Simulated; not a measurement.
# Dy³⁺ in [Xe] 4f9: an all-electron calculation

Wanted: eigenvalues, radial structure and energy terms of the dysprosium ion Dy3+.

Program: a radial shooting solver on a logarithmic mesh, Libxc functionals. Level of theory: scalar-relativistic Kohn-Sham, exchange-only LDA, spin-polarised, spherical densities, finite nucleus; open shells are filled with parallel spins first. These are calculated values, not measurements, unless marked.

## 1. The atom as given

```
element            : dysprosium (Z = 66)
charge             : +3
electrons          : 63
configuration      : [Xe] 4f9
nuclear rms radius : 5.2218 fm
```

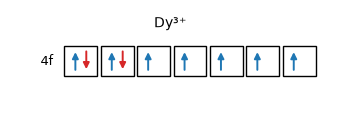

The shells outside the core, filled by Hund's rule for the drawing.

In the logs a row gives level, spin channel, occupation and eigenvalue; Etot, Ekin, Encl (electron-nucleus), Eh (Hartree) and Exc are energies, all in hartree; err is the last residual, it the number of iterations.

## 2. Self-consistent calculation

Settings of this run:

```text
Z 66
configuration [Xe] 4f9 6s0 5d0 6p0 5f0
relativity scalar-relativistic
functional lda,
spin polarised
nucleus finite rms 5.2218 fm
c 137.035999084
```

Log:

```text
1s      1   1.0000       -1970.86677324
2s      1   1.0000        -329.17356850
2p      1   3.0000        -292.36219730
3s      1   1.0000         -74.17918873
3p      1   3.0000         -62.87457167
3d      1   5.0000         -48.28233410
4s      1   1.0000         -15.63485009
4p      1   3.0000         -11.90562705
4d      1   5.0000          -6.82161850
4f      1   7.0000          -1.28449398
5s      1   1.0000          -2.86385892
5p      1   3.0000          -1.94985321
6s      1   0.0000          -0.82101356
5d      1   0.0000          -0.88545608
6p      1   0.0000          -0.61427672
5f      1   0.0000          -0.31498604
1s      2   1.0000       -1970.86680849
2s      2   1.0000        -329.17028216
2p      2   3.0000        -292.35982834
3s      2   1.0000         -74.09658232
3p      2   3.0000         -62.79252223
3d      2   5.0000         -48.21843370
4s      2   1.0000         -15.45677624
4p      2   3.0000         -11.72961047
4d      2   5.0000          -6.64911615
4f      2   2.0000          -1.13063659
5s      2   1.0000          -2.77486504
5p      2   3.0000          -1.88314459
6s      2   0.0000          -0.80874261
5d      2   0.0000          -0.85627063
6p      2   0.0000          -0.60551461
5f      2   0.0000          -0.31253877
Etot -12140.34762732162
Ekin 13097.566669359285
Encl -29653.37268318492
Eh 4663.14345632348
Exc -247.68506981946672
err 1.0765544495697982e-08
it 15
```

## 3. Shells

From the orbitals of this run (lengths in bohr):

```
  level  occupation  energy (eV)      <r>  outermost maximum (interpolated)  90 % within  nodes
1s down           1       -53630  0.02113                            0.0134       0.0383      0
  1s up           1       -53630  0.02113                            0.0134       0.0383      0
  2s up           1      -8957.3  0.08984                            0.0761        0.139      1
2s down           1      -8957.2  0.08984                            0.0761        0.139      1
  2p up           3      -7955.6  0.07948                            0.0617        0.129      0
2p down           3      -7955.5  0.07948                            0.0617        0.129      0
  3s up           1      -2018.5   0.2349                             0.216        0.344      2
3s down           1      -2016.3   0.2348                             0.216        0.344      2
  3p up           3      -1710.9   0.2337                             0.212        0.350      1
3p down           3      -1708.7   0.2335                             0.212        0.349      1
  3d up           5      -1313.8   0.2123                             0.173        0.331      0
3d down           5      -1312.1   0.2121                             0.173        0.330      0
  4s up           1      -425.45   0.5298                             0.494        0.761      3
4s down           1      -420.60   0.5299                             0.494        0.761      3
  4p up           3      -323.97   0.5612                             0.516        0.817      2
4p down           3      -319.18   0.5614                             0.516        0.817      2
  4d up           5      -185.63   0.6079                             0.534        0.914      1
4d down           5      -180.93   0.6089                             0.534        0.916      1
  5s up           1      -77.930    1.269                              1.14         1.83      4
5s down           1      -75.508    1.284                              1.15         1.85      4
  5p up           3      -53.058    1.473                              1.29         2.15      3
5p down           3      -51.243    1.497                              1.31         2.19      3
  4f up           7      -34.953   0.7981                             0.533         1.36      0
4f down           2      -30.766   0.8259                             0.535         1.43      0
  5d up           0      -24.094    2.112                              1.75         3.19      2
5d down           0      -23.300    2.169                              1.80         3.27      2
  6s up           0      -22.341    3.029                              2.78         4.30      5
6s down           0      -22.007    3.066                              2.82         4.36      5
  6p up           0      -16.715    3.630                              3.33         5.18      4
6p down           0      -16.477    3.677                              3.38         5.25      4
  5f up           0       -8.571    4.963                              4.28         7.41      1
5f down           0       -8.505    5.037                              4.36         7.50      1
```

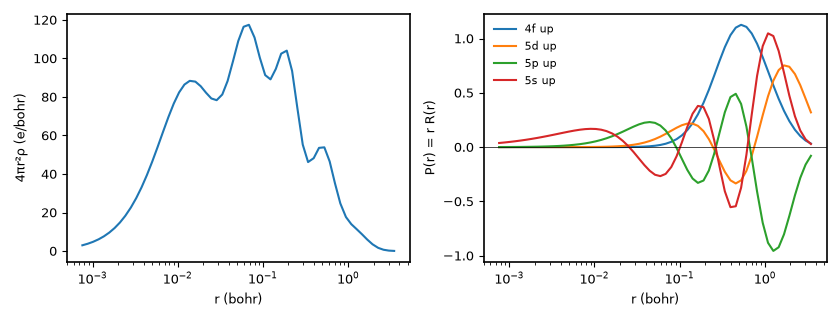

Left: shells in the radial density. Right: radial functions of the outer levels.

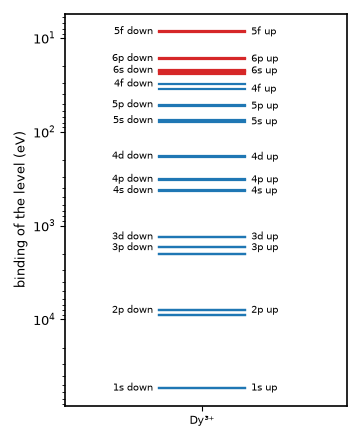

Level scheme on a logarithmic scale; filled levels blue, empty ones red.

Radial Coulomb (F) and exchange (G) integrals, eV:

```csv
integral,shells,value
F0,"4f, 4f",31.747
F2,"4f, 4f",14.944
F4,"4f, 4f",9.346
F6,"4f, 4f",6.715
F0,"4f, 5p",19.971
F2,"4f, 5p",6.862
G2,"4f, 5p",3.550
G4,"4f, 5p",2.747
F0,"4f, 5s",22.414
G3,"4f, 5s",4.177
```

X-ray form factor f at sin θ/λ (1/Å): 0.05: 62.38, 0.15: 57.95, 0.25: 51.37, 0.4: 42.00, 0.6: 32.89, 1: 21.76, 1.5: 15.64.

## 4. Results

| quantity | value |
| --- | --- |
| total energy | -12140.3476 hartree |
| exchange-correlation share of it | 2.04 % |
| −T/E | 1.0788 |
| highest occupied level | 4f down, -30.766 eV |
| most extended occupied level | 5p down, <r> = 1.50 bohr |
| radius at density 0.001 e/bohr³ | 3.20 bohr |
| maxima of the radial density | 4 |
| ionisation energy, NIST | 41.2 (semi-emp.) eV |

**Reading.** 5 principal shells are occupied and 4 maxima appear in the radial density; where shells overlap, one shows as a shoulder or not at all. −T/E is 1.079: with relativity the kinetic term as defined here no longer equals −E. The top level binds by 30.766 eV, 75 % of the NIST ionisation energy of 41.2 eV; the potential of a semilocal functional falls off too fast, so its top eigenvalue is too shallow. Open shells are spherical and high-spin; term and fine-structure splittings are not resolved. Spin-orbit splitting is averaged out at the scalar-relativistic level.

The run behind this took 0.22 s of wall time on one thread (processor not recorded).
